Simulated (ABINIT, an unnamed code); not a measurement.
## InP (F-43m): elastic constants by linear response

Wanted: the second derivatives of the energy of InP (F-43m) by strain, field and displacement.

Main program and level: ABINIT 10.8.3; DFT LDA, scalar-relativistic, plane waves, HGH norm-conserving pseudopotentials.

The database entry behind the starting cell differs from later determinations by our own check (0.1 to 0.3 % short, probably kX units), so it need not match the best structure at ambient conditions.

## (1) The structure

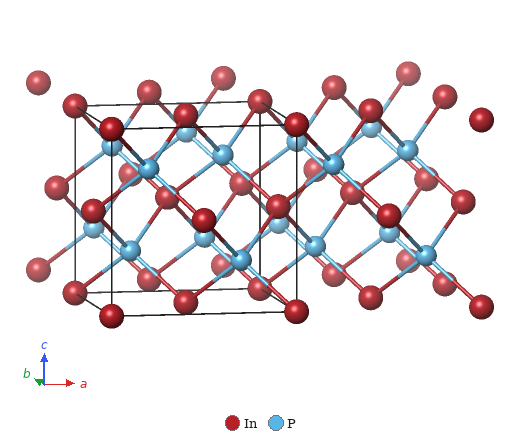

The cell as given, slightly off an axis (indium red, phosphorus blue). 2×2×1 cells are drawn. This picture shows the conventional cell, with its axes. Bonds to atoms that aren't drawn are left out. Some periodic images of atoms are drawn too.

## (2) A probe with smearing

A first run with smearing and empty bands tells whether the crystal has a gap, which decides between fixed occupations and smearing later on.

Input file probe.abi:

```
# ground state
tolvrs 1.0d-08
prtden 1
prtwf 1

# basis, mesh and filling
ecut 31.0
ecutsm 3.0
ixc 7
ngkpt 6 6 6
nshiftk 1
shiftk 0.0 0.0 0.0
istwfk *1
occopt 7
tsmear 0.005
nband 9
nstep 100
diemac 9.0
prtebands 0
prtgsr 0
useylm 1

# cell and atoms
acell 7.83169184 7.83169184 7.83169184
rprim 
    -0.7071067812 0.0 0.7071067812
    0.0 0.7071067812 0.7071067812
    -0.7071067812 0.7071067812 0.0
ntypat 2
znucl 49 15
natom 2
typat 1 2
xred 
    0.0 0.0 0.0
    0.25 0.25 0.25
pp_dirpath "./pseudo"
pseudos "In.hgh, P.hgh"
```

Launch:

```
$ OMP_NUM_THREADS=1 mpirun -n 4 abinit probe.abi > probe.log
```

Numbers of over 12 decimals in the logs are rounded to 6 here.

probe.abo, the main output file:

```text
[banners, grids, parts of the stress and lines that vanish by symmetry left out]
- input  file    -> probe.abi
- output file    -> probe.abo
- root for input  files -> probei
[...]
Symmetries : space group F-4 3 m (#216); Bravais cF (face-center cubic)
[...]
mpw =        2822          nfft =       64000          nkpt =          16
[...]
== DATASET  1 ==================================================================
[...]
cutoff_energies: {ecut:  31.0, pawecutdg:  -1.0, }
[...]
Exchange-correlation functional for the present dataset will be:
  LDA: Perdew-Wang 92 LSD fit to Ceperley-Alder data - ixc=7
[...]
ETOT  1  -8.672533    -8.673E+00 2.357E-02 1.954E+02
 ETOT  2  -8.702610    -3.008E-02 1.078E-03 1.880E+01
 ETOT  3  -8.705197    -2.587E-03 1.608E-04 1.487E+00
 ETOT  4  -8.705334    -1.370E-04 3.451E-04 1.117E-02
 ETOT  5  -8.705335    -5.785E-07 2.779E-06 9.371E-05
 ETOT  6  -8.705335    -5.527E-09 1.385E-05 1.109E-06
 ETOT  7  -8.705335    -8.691E-11 1.388E-07 6.140E-09
 At SCF step    7       vres2   =  6.14E-09 < tolvrs=  1.00E-08 =>converged.
[...]
sigma(1 1)=  1.49327677E-04  sigma(3 2)=  0.00000000E+00
  sigma(2 2)=  1.49327677E-04  sigma(3 1)=  0.00000000E+00
  sigma(3 3)=  1.49327677E-04  sigma(2 1)=  0.00000000E+00
[...]
convergence: {deltae: -8.691E-11, res2:  6.140E-09, residm:  1.388E-07, diffor: null, }
etotal    :  -8.70533451E+00
[...]
sigma(1 1)=  1.49327677E-04  sigma(3 2)=  0.00000000E+00
  sigma(2 2)=  1.49327677E-04  sigma(3 1)=  0.00000000E+00
  sigma(3 3)=  1.49327677E-04  sigma(2 1)=  0.00000000E+00
[...]
- sigma(1 1)=  4.39337193E+00  sigma(3 2)=  0.00000000E+00
- sigma(2 2)=  4.39337193E+00  sigma(3 1)=  0.00000000E+00
- sigma(3 3)=  4.39337193E+00  sigma(2 1)=  0.00000000E+00
[...]
fcart     -0.0000000000E+00 -0.0000000000E+00 -0.0000000000E+00
           strten      1.4932767662E-04  1.4932767662E-04  1.4932767662E-04
================================================================================

[key lines of the parts left out:]
pressure_GPa:  -4.3934E+00
```

Elapsed: 2.6 s, on 4 MPI ranks of Arm Neoverse V2, shared host.

This step gave:

```yaml
volume_per_atom: 25.17 Å³
pressure: -4.393 GPa
gap_on_the_k_mesh: 0.7861 eV
```

A gap of 0.79 eV opens on this mesh, so the crystal is taken as an insulator.

## (3) Relaxation

The harmonic expansion needs vanishing forces, and a free crystal bears no stress, so cell and atoms are brought to rest. Stress is more sensitive to the basis than forces are: the last 3 Ha under the cutoff are smoothed with ecutsm.

Input file relax.abi:

```
# relaxation
ionmov 2
optcell 2
dilatmx 1.08
ntime 40
tolmxf 1.0d-05
tolvrs 1.0d-14
prtwf 0
prtden 0
chksymtnons 0

# basis, mesh and filling
ecut 31.0
ecutsm 3.0
ixc 7
ngkpt 8 8 8
nshiftk 1
shiftk 0.0 0.0 0.0
istwfk *1
occopt 1
nband 4
nstep 100
diemac 9.0
prtebands 0
prtgsr 0
useylm 1

# cell and atoms
acell 7.83169184 7.83169184 7.83169184
rprim 
    -0.7071067812 0.0 0.7071067812
    0.0 0.7071067812 0.7071067812
    -0.7071067812 0.7071067812 0.0
ntypat 2
znucl 49 15
natom 2
typat 1 2
xred 
    0.0 0.0 0.0
    0.25 0.25 0.25
pp_dirpath "./pseudo"
pseudos "In.hgh, P.hgh"
```

Launch:

```
$ OMP_NUM_THREADS=1 mpirun -n 4 abinit relax.abi > relax.log
```

relax.abo, the main output file:

```text
[banners, grids, parts of the stress and lines that vanish by symmetry left out]
- input  file    -> relax.abi
- output file    -> relax.abo
- root for input  files -> relaxi
[...]
Symmetries : space group F-4 3 m (#216); Bravais cF (face-center cubic)
[...]
mpw =        3551          nfft =       91125          nkpt =          29
[...]
== DATASET  1 ==================================================================
[...]
cutoff_energies: {ecut:  31.0, pawecutdg:  -1.0, }
[...]
Exchange-correlation functional for the present dataset will be:
  LDA: Perdew-Wang 92 LSD fit to Ceperley-Alder data - ixc=7
[...]
ETOT  1  -8.673284    -8.673E+00 2.556E-02 2.796E+02
 ETOT  2  -8.702937    -2.965E-02 2.850E-05 2.739E+01
 ETOT  3  -8.705618    -2.681E-03 5.167E-05 2.066E+00
 ETOT  4  -8.705748    -1.306E-04 5.553E-06 1.665E-02
 ETOT  5  -8.705749    -6.342E-07 3.930E-07 7.986E-05
[...]
At SCF step   13       vres2   =  1.83E-15 < tolvrs=  1.00E-14 =>converged.
[...]
sigma(1 1)=  1.49029564E-04  sigma(3 2)=  0.00000000E+00
  sigma(2 2)=  1.49029564E-04  sigma(3 1)=  0.00000000E+00
  sigma(3 3)=  1.49029564E-04  sigma(2 1)=  0.00000000E+00
[...]
convergence: {deltae:  2.132E-14, res2:  1.830E-15, residm:  2.217E-13, diffor: null, }
etotal    :  -8.70574896E+00
[...]
ETOT  1  -8.706239    -8.706E+00 2.359E-03 1.271E+00
[...]
At SCF step    9       vres2   =  1.18E-15 < tolvrs=  1.00E-14 =>converged.
[...]
sigma(1 1)=  1.23804708E-04  sigma(3 2)=  0.00000000E+00
  sigma(2 2)=  1.23804708E-04  sigma(3 1)=  0.00000000E+00
  sigma(3 3)=  1.23804708E-04  sigma(2 1)=  0.00000000E+00
[...]
convergence: {deltae:  3.038E-13, res2:  1.177E-15, residm:  2.464E-18, diffor: null, }
etotal    :  -8.70636844E+00
[...]
ETOT  1  -8.705175    -8.705E+00 8.218E-02 2.433E+01
[...]
At SCF step   10       vres2   =  3.52E-16 < tolvrs=  1.00E-14 =>converged.
[...]
sigma(1 1)= -1.55699787E-05  sigma(3 2)=  0.00000000E+00
  sigma(2 2)= -1.55699787E-05  sigma(3 1)=  0.00000000E+00
  sigma(3 3)= -1.55699787E-05  sigma(2 1)=  0.00000000E+00
[...]
convergence: {deltae:  6.466E-13, res2:  3.524E-16, residm:  8.702E-20, diffor: null, }
etotal    :  -8.70753790E+00
[...]
ETOT  1  -8.707525    -8.708E+00 5.994E-10 2.853E-01
[...]
At SCF step    9       vres2   =  5.96E-16 < tolvrs=  1.00E-14 =>converged.
[...]
sigma(1 1)=  1.25678926E-06  sigma(3 2)=  0.00000000E+00
  sigma(2 2)=  1.25678926E-06  sigma(3 1)=  0.00000000E+00
  sigma(3 3)=  1.25678926E-06  sigma(2 1)=  0.00000000E+00
[...]
convergence: {deltae: -3.091E-13, res2:  5.964E-16, residm:  6.629E-20, diffor: null, }
etotal    :  -8.70755273E+00
[...]
ETOT  1  -8.707553    -8.708E+00 9.895E-10 1.603E-03
[...]
ETOT  7  -8.707553    -2.132E-14 1.243E-18 4.934E-14
 ETOT  8  -8.707553     1.208E-13 3.582E-20 2.615E-16
 At SCF step    8       vres2   =  2.61E-16 < tolvrs=  1.00E-14 =>converged.
[...]
sigma(1 1)=  1.06747126E-08  sigma(3 2)=  0.00000000E+00
  sigma(2 2)=  1.06747126E-08  sigma(3 1)=  0.00000000E+00
  sigma(3 3)=  1.06747126E-08  sigma(2 1)=  0.00000000E+00
[...]
convergence: {deltae:  1.208E-13, res2:  2.615E-16, residm:  3.582E-20, diffor: null, }
etotal    :  -8.70755283E+00
[...]
At Broyd/MD step   5, gradients are converged :
[...]
sigma(1 1)=  1.06747126E-08  sigma(3 2)=  0.00000000E+00
  sigma(2 2)=  1.06747126E-08  sigma(3 1)=  0.00000000E+00
  sigma(3 3)=  1.06747126E-08  sigma(2 1)=  0.00000000E+00
[...]
- sigma(1 1)=  3.14060887E-04  sigma(3 2)=  0.00000000E+00
- sigma(2 2)=  3.14060887E-04  sigma(3 1)=  0.00000000E+00
- sigma(3 3)=  3.14060887E-04  sigma(2 1)=  0.00000000E+00
[...]
fcart     -0.0000000000E+00 -0.0000000000E+00 -0.0000000000E+00
           strten      1.0674712572E-08  1.0674712572E-08  1.0674712572E-08
================================================================================

[key lines of the parts left out:]
pressure_GPa:  -3.1406E-04
Total energy (etotal) [Ha]= -8.70755282818408E+00
```

Run time: 17 s. Hardware: 4 MPI ranks; 69 s of CPU time.

Step by step:

```csv
step,energy less that of the first step (eV),largest force (eV/Å),volume (Å³)
1,0.0000,0.0000,50.33
2,-0.0169,0.0000,49.66
3,-0.0487,0.0000,46.68
4,-0.0491,0.0000,46.99
5,-0.0491,0.0000,46.97
```

```csv
"conventional cell, symmetrised",before,after,change
a (Å),5.861,5.727,-2.3 %
b (Å),5.861,5.727,-2.3 %
c (Å),5.861,5.727,-2.3 %
volume (Å³/atom),25.17,23.48,-6.7 %
```

The relaxed structure:

```cif
data_structure
_symmetry_space_group_name_H-M 'P 1'
_symmetry_Int_Tables_number 1
_cell_length_a 4.0498
_cell_length_b 4.0498
_cell_length_c 4.0498
_cell_angle_alpha 60.000
_cell_angle_beta 60.000
_cell_angle_gamma 60.000
_cell_volume 46.97
loop_
_atom_site_label
_atom_site_type_symbol
_atom_site_fract_x
_atom_site_fract_y
_atom_site_fract_z
_atom_site_occupancy
In1 In 0.00000 0.00000 0.00000 1
P2 P 0.25000 0.25000 0.25000 1
```

Numbers from this step:

```yaml
volume_per_atom: 23.48 Å³
pressure: -3.14e-4 GPa
```

The volume changes by -6.7 % in this run and stands -6.7 % from the first cell.

## (4) Ground state

The response is built on these wavefunctions, so the potential is converged far more tightly than an energy would need. The mesh is shifted off Γ, since shifted meshes converge sums over the zone faster. ecutsm smooths the kinetic energy at the cutoff, which the strain response needs since the basis changes with the cell.

Input file gs.abi:

```
# ground state
tolvrs 1.0d-16
prtden 1
prtwf 1

# basis, mesh and filling
ecut 31.0
ecutsm 3.0
ixc 7
ngkpt 6 6 6
nshiftk 4
shiftk 
    0.5 0.5 0.5
    0.5 0.0 0.0
    0.0 0.5 0.0
    0.0 0.0 0.5
istwfk *1
occopt 1
nband 4
nstep 100
diemac 9.0
prtebands 0
prtgsr 0
useylm 1

# cell and atoms
acell 7.653106437 7.653106437 7.653106437
rprim 
    -0.7071067812 0.0 0.7071067812
    0.0 0.7071067812 0.7071067812
    -0.7071067812 0.7071067812 0.0
ntypat 2
znucl 49 15
natom 2
typat 1 2
xred 
    0.0 0.0 0.0
    0.25 0.25 0.25
pp_dirpath "./pseudo"
pseudos "In.hgh, P.hgh"
```

Launch:

```
$ OMP_NUM_THREADS=1 mpirun -n 4 abinit gs.abi > gs.log
```

gs.abo, the main output file:

```text
[banners, grids, parts of the stress and lines that vanish by symmetry left out]
- input  file    -> gs.abi
- output file    -> gs.abo
- root for input  files -> gsi
[...]
Symmetries : space group F-4 3 m (#216); Bravais cF (face-center cubic)
[...]
mpw =        2667          nfft =       64000          nkpt =          28
[...]
== DATASET  1 ==================================================================
[...]
cutoff_energies: {ecut:  31.0, pawecutdg:  -1.0, }
[...]
Exchange-correlation functional for the present dataset will be:
  LDA: Perdew-Wang 92 LSD fit to Ceperley-Alder data - ixc=7
[...]
ETOT  1  -8.673312    -8.673E+00 2.494E-02 2.148E+02
 ETOT  2  -8.705175    -3.186E-02 8.052E-06 1.776E+01
 ETOT  3  -8.707515    -2.340E-03 3.761E-05 1.281E+00
 ETOT  4  -8.707625    -1.096E-04 7.166E-07 9.136E-03
 ETOT  5  -8.707625    -5.083E-07 5.675E-09 5.327E-05
[...]
ETOT 11  -8.707625    -2.558E-13 1.869E-17 2.857E-15
 ETOT 12  -8.707625    -1.972E-13 6.041E-19 2.963E-18
 At SCF step   12       vres2   =  2.96E-18 < tolvrs=  1.00E-16 =>converged.
[...]
sigma(1 1)= -2.84314933E-07  sigma(3 2)=  0.00000000E+00
  sigma(2 2)= -2.84314933E-07  sigma(3 1)=  0.00000000E+00
  sigma(3 3)= -2.84314933E-07  sigma(2 1)=  0.00000000E+00
[...]
convergence: {deltae: -1.972E-13, res2:  2.963E-18, residm:  6.041E-19, diffor: null, }
etotal    :  -8.70762524E+00
[...]
sigma(1 1)= -2.84314933E-07  sigma(3 2)=  0.00000000E+00
  sigma(2 2)= -2.84314933E-07  sigma(3 1)=  0.00000000E+00
  sigma(3 3)= -2.84314933E-07  sigma(2 1)=  0.00000000E+00
[...]
- sigma(1 1)= -8.36483411E-03  sigma(3 2)=  0.00000000E+00
- sigma(2 2)= -8.36483411E-03  sigma(3 1)=  0.00000000E+00
- sigma(3 3)= -8.36483411E-03  sigma(2 1)=  0.00000000E+00
[...]
fcart     -0.0000000000E+00 -0.0000000000E+00 -0.0000000000E+00
           strten     -2.8431493251E-07 -2.8431493251E-07 -2.8431493251E-07
================================================================================

[key lines of the parts left out:]
pressure_GPa:   8.3648E-03
```

The job ended after 3 s (4 MPI ranks).

This step gave:

```
pressure : 0.008365 GPa
```

The cell stands at 0.0084 GPa, close enough for phonons.

## (5) The gap at rest

Empty bands on the ground state's density check that the gap assumed so far is there in this cell.

Input file gap.abi:

```
# empty bands on the ground state's density
iscf -2
getden_filepath "gso_DEN"
tolwfr 1.0d-12
nbdbuf 2
prtwf 0

# basis, mesh and filling
ecut 31.0
ecutsm 3.0
ixc 7
ngkpt 8 8 8
nshiftk 1
shiftk 0.0 0.0 0.0
istwfk *1
occopt 1
nband 8
nstep 100
diemac 9.0
prtebands 0
prtgsr 0
useylm 1

# cell and atoms
acell 7.653106437 7.653106437 7.653106437
rprim 
    -0.7071067812 0.0 0.7071067812
    0.0 0.7071067812 0.7071067812
    -0.7071067812 0.7071067812 0.0
ntypat 2
znucl 49 15
natom 2
typat 1 2
xred 
    0.0 0.0 0.0
    0.25 0.25 0.25
pp_dirpath "./pseudo"
pseudos "In.hgh, P.hgh"
```

Launch:

```
$ OMP_NUM_THREADS=1 mpirun -n 4 abinit gap.abi > gap.log
```

gap.abo, the main output file:

```text
[banners, grids, parts of the stress and lines that vanish by symmetry left out]
- input  file    -> gap.abi
- output file    -> gap.abo
- root for input  files -> gapi
[...]
Symmetries : space group F-4 3 m (#216); Bravais cF (face-center cubic)
[...]
mpw =        2655          nfft =       64000          nkpt =          29
[...]
== DATASET  1 ==================================================================
[...]
cutoff_energies: {ecut:  31.0, pawecutdg:  -1.0, }
[...]
Exchange-correlation functional for the present dataset will be:
  LDA: Perdew-Wang 92 LSD fit to Ceperley-Alder data - ixc=7
[...]
-outvars: echo values of variables after computation
            acell      7.6531064370E+00  7.6531064370E+00  7.6531064370E+00 Bohr
================================================================================
```

Run time: 2.6 s. Hardware: 4 MPI ranks.

Numbers from this step:

| Item | Value |
| --- | --- |
| gap on the k-mesh | 1.241 eV |

In this cell the gap on the mesh is 1.2 eV, direct, so fixed occupations hold.

[end of part 1 of 4]

[Host names and launcher messages were left out of these logs when they were recorded.]

[Logs are printed without paths, hosts, clocks, repeated set-up lines and the standing remarks that a program may print on its own settings, such as how far it seeks lower states.]

[Hosts, paths, dates, database ids (printed as entryN), source tags and the programs' standing remarks are cut or masked in the printed files.]
